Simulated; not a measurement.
# SiH4: geometry relaxation

System: SiH4.
Method: RKS PBE0-D4/def2-TZVP.

Figures and captions count atoms from 1; the log counts them from 0 in places.

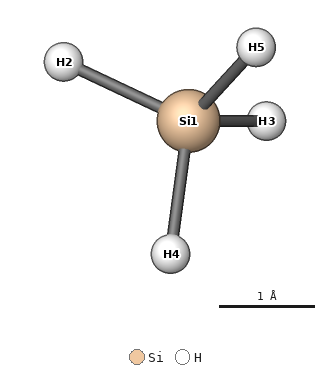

The input geometry (ball-and-stick view, seen at a tilt; atoms are numbered from 1 in the order of the input).

## Input
```yaml
crystal:
  periodic: [false, false, false]
  atoms:
    - {symbol: Si, position_ang: [0.067310, -0.041578, -1.438566]}
    - {symbol: H, position_ang: [-0.910142, 1.050446, -1.208593]}
    - {symbol: H, position_ang: [0.080770, -0.384356, -2.886111]}
    - {symbol: H, position_ang: [-0.328491, -1.245982, -0.665876]}
    - {symbol: H, position_ang: [1.426028, 0.394593, -1.032489]}
basis:
  gaussian: {orbitals: def2-TZVP}
hamiltonian: {xc: pbe0, dispersion: d4}
relax: {f_tol: 0.005, max_steps: 200}
```

Run as:
```bash
dft run in.yaml --threads 4 --pin off --events-out ev --progress --plain --max-ram 9574MiB
```

## The program's output
```
Functional definition: PBE0
  name "PBE0"
  cite "Adamo & Barone, J. Chem. Phys. 110, 6158 (1999) doi:10.1063/1.478522"
  cite "Perdew, Burke & Ernzerhof, Phys. Rev. Lett. 77, 3865 (1996) doi:10.1103/PhysRevLett.77.3865"
  parent pbe
  parameter a = 0.25
  parameter kappa = 0.804
  parameter beta = 0.06672455060314922
  exchange = (1 - a)*pbe_x(kappa = kappa, mu = beta*pi^2/3) + a*exact_x
  correlation = pbe_c(beta = beta)
444 factors; their error is unknown
mean field evaluation 1: about -7938.7869 eV, gradient 8.5e0 eV
mean field evaluation 2: about -7939.0057 eV, gradient 3.9e0 eV
mean field evaluation 4: about -7939.0503 eV, gradient 8.0e-2 eV
mean field evaluation 8: about -7939.0845 eV, gradient 5.5e-4 eV
mean field -7939.08453204 eV, -291.7559752476 hartree, gradient 1.6e-5 eV, S^2 0.000000; 0 other end points of the search recorded, 0 dependent functions left out
the calculation of the forces begins
reference -7939.08455834 eV, -291.7559762141 hartree; 9, 9 occupied and 52, 52 virtual orbitals, 444 factors
relax step   1: F+E_penalty+E_count = -7939.11911383 eV  Δ(F+E_penalty+E_count) = +0.000e0 eV  max|allowed force component| = 1.429e-1 eV/Å  Δτ_max = 0.0000 Å  (18 SCF iters, accepted)
these checks for a lower state are left out or cut short: starts, cluster_reference, orbital_swaps, neighbouring_geometries, increment
444 factors; their error is unknown
mean field evaluation 16: about -7939.0853 eV, gradient 2.8e-5 eV
mean field -7939.08534752 eV, -291.7560052159 hartree, gradient 2.8e-5 eV, S^2 0.000000; 0 other end points of the search recorded, 0 dependent functions left out
the calculation of the forces begins
reference -7939.08537382 eV, -291.7560061824 hartree; 9, 9 occupied and 52, 52 virtual orbitals, 444 factors
relax step   2: F+E_penalty+E_count = -7939.11992911 eV  Δ(F+E_penalty+E_count) = -8.153e-4 eV  max|allowed force component| = 2.309e-2 eV/Å  Δτ_max = 0.0100 Å  (19 SCF iters, accepted)
these checks for a lower state are left out or cut short: starts, cluster_reference, orbital_swaps, neighbouring_geometries, increment
444 factors; their error is unknown
mean field -7939.08529887 eV, -291.7560034281 hartree, gradient 7.9e-6 eV, S^2 0.000000; 0 other end points of the search recorded, 0 dependent functions left out
the calculation of the forces begins
reference -7939.08532516 eV, -291.7560043943 hartree; 9, 9 occupied and 52, 52 virtual orbitals, 444 factors
relax step   3: F+E_penalty+E_count = -7939.11987783 eV  Δ(F+E_penalty+E_count) = +5.128e-5 eV  max|allowed force component| = 3.120e-2 eV/Å  Δτ_max = 0.0034 Å  (17 SCF iters, rejected (line search))
these checks for a lower state are left out or cut short: starts, cluster_reference, orbital_swaps, neighbouring_geometries, increment
444 factors; their error is unknown
mean field -7939.08539391 eV, -291.7560069210 hartree, gradient 4.1e-5 eV, S^2 0.000000; 0 other end points of the search recorded, 0 dependent functions left out
the calculation of the forces begins
reference -7939.08542021 eV, -291.7560078875 hartree; 9, 9 occupied and 52, 52 virtual orbitals, 444 factors
relax step   4: F+E_penalty+E_count = -7939.11997535 eV  Δ(F+E_penalty+E_count) = -4.625e-5 eV  max|allowed force component| = 5.782e-3 eV/Å  Δτ_max = 0.0017 Å  (15 SCF iters, accepted)
these checks for a lower state are left out or cut short: starts, cluster_reference, orbital_swaps, neighbouring_geometries, increment
444 factors; their error is unknown
mean field -7939.08540050 eV, -291.7560071630 hartree, gradient 2.7e-5 eV, S^2 0.000000; 0 other end points of the search recorded, 0 dependent functions left out
the calculation of the forces begins
reference -7939.08542680 eV, -291.7560081295 hartree; 9, 9 occupied and 52, 52 virtual orbitals, 444 factors
relax step   5: F+E_penalty+E_count = -7939.11998192 eV  Δ(F+E_penalty+E_count) = -6.572e-6 eV  max|allowed force component| = 8.538e-5 eV/Å  Δτ_max = 0.0008 Å  (14 SCF iters, accepted)
444 factors; their error is unknown
mean field evaluation 32: about -7939.0854 eV, gradient 2.7e-5 eV
```

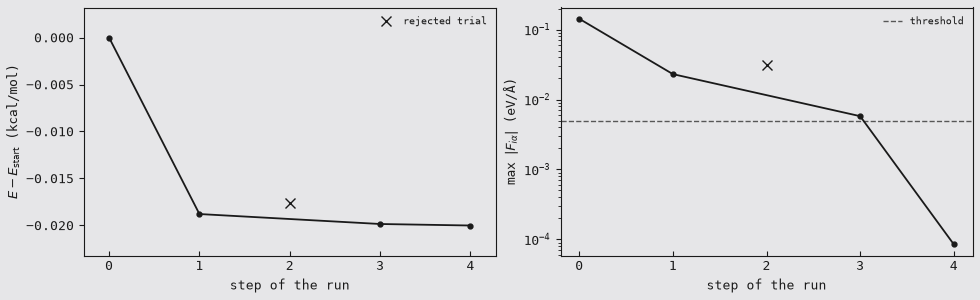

Progress of the relaxation, step by step (the first geometry is step 0 here and step 1 in the log). Si1 moves most after the best rigid fit: 0.009 Å. By element the largest moves are Si 0.009 Å, H 0.006 Å. After 4 geometry steps the energy has fallen by 0.02 kcal/mol. The largest force component goes from 0.14 to under 0.0001 eV/Å. The line search rejected the trial step at point 2 (counted from 0) and went back. (Atoms are counted from 1 in the order of the input.)

```
mean field -7939.08540050 eV, -291.7560071630 hartree, gradient 2.7e-5 eV, S^2 0.000000; 1 other end points of the search recorded, 0 dependent functions left out
the calculation of the forces begins
reference -7939.08542680 eV, -291.7560081295 hartree; 9, 9 occupied and 52, 52 virtual orbitals, 444 factors
Total energy: -7939.12000822 eV, -291.7572789733 hartree
Atom 0 at     0.067095    -0.045378    -1.446329 Å, force     0.000011     0.000085     0.000065 eV/Å
Atom 1 at    -0.906498     1.049078    -1.203978 Å, force     0.000026    -0.000039    -0.000011 eV/Å
Atom 2 at     0.081026    -0.384306    -2.891795 Å, force    -0.000002    -0.000018    -0.000028 eV/Å
Atom 3 at    -0.327918    -1.242022    -0.661185 Å, force    -0.000001    -0.000010    -0.000010 eV/Å
Atom 4 at     1.421771     0.395751    -1.028348 Å, force    -0.000034    -0.000019    -0.000015 eV/Å
Dipole moment:    -0.000000    -0.000003    -0.000002 e Å
```

## Trajectory as extended XYZ (Å, eV, eV/Å), 5 frames, from step=1 to step=5
```
5
Properties=species:S:1:pos:R:3:forces:R:3 step=1 energy=-7939.11911
Si    0.0673   -0.0416   -1.4386   -0.0047  -0.0733  -0.1429
H    -0.9101    1.0504   -1.2086    0.0013   0.0168   0.0358
H     0.0808   -0.3844   -2.8861    0.0010   0.0181   0.0378
H    -0.3285   -1.2460   -0.6659    0.0022   0.0214   0.0337
H     1.4260    0.3946   -1.0325    0.0001   0.0170   0.0356
5
Properties=species:S:1:pos:R:3:forces:R:3 step=2 energy=-7939.11993
Si    0.0671   -0.0459   -1.4475   -0.0005  -0.0043  -0.0044
H    -0.9053    1.0485   -1.2027   -0.0083   0.0057  -0.0059
H     0.0811   -0.3845   -2.8943   -0.0005   0.0034   0.0231
H    -0.3278   -1.2410   -0.6598   -0.0004  -0.0044  -0.0079
H     1.4204    0.3960   -1.0273    0.0097  -0.0003  -0.0049
5
Properties=species:S:1:pos:R:3:forces:R:3 step=3 energy=-7939.11988 accepted=F
Si    0.0671   -0.0456   -1.4467   -0.0001  -0.0010  -0.0012
H    -0.9050    1.0477   -1.2039   -0.0228   0.0244   0.0031
H     0.0810   -0.3840   -2.8910    0.0001  -0.0061  -0.0230
H    -0.3274   -1.2403   -0.6616   -0.0084  -0.0264   0.0139
H     1.4198    0.3953   -1.0285    0.0312   0.0090   0.0071
5
Properties=species:S:1:pos:R:3:forces:R:3 step=4 energy=-7939.11997
Si    0.0671   -0.0456   -1.4468    0.0000   0.0004   0.0015
H    -0.9061    1.0489   -1.2035   -0.0026   0.0016  -0.0024
H     0.0811   -0.3843   -2.8926   -0.0002   0.0005   0.0058
H    -0.3279   -1.2416   -0.6607   -0.0003  -0.0022  -0.0028
H     1.4213    0.3958   -1.0279    0.0031  -0.0003  -0.0021
5
Properties=species:S:1:pos:R:3:forces:R:3 step=5 energy=-7939.11998
Si    0.0671   -0.0454   -1.4463    0.0000   0.0001   0.0001
H    -0.9065    1.0491   -1.2040    0.0000   0.0000   0.0000
H     0.0810   -0.3843   -2.8918    0.0000   0.0000   0.0000
H    -0.3279   -1.2420   -0.6612    0.0000   0.0000   0.0000
H     1.4218    0.3958   -1.0283    0.0000   0.0000   0.0000
```

## Results in brief

| quantity | value |
| --- | --- |
| outcome | converged |
| total energy | −7939.1200 eV |
| mean-field energy | −7939.0854 eV |
| dispersion energy | −0.0346 eV |
| SCF solution under orbital rotations | stable |
| largest force (length of the vector) at the end | under 0.001 eV/Å |
| dipole moment | 0.00 D |
| hardware | 4 threads of Arm Neoverse V1, 23 GiB of memory available, shared host |
| wall time | 1.4 s (CPU time 4.5 s) |
| peak memory | 0.44 GiB |
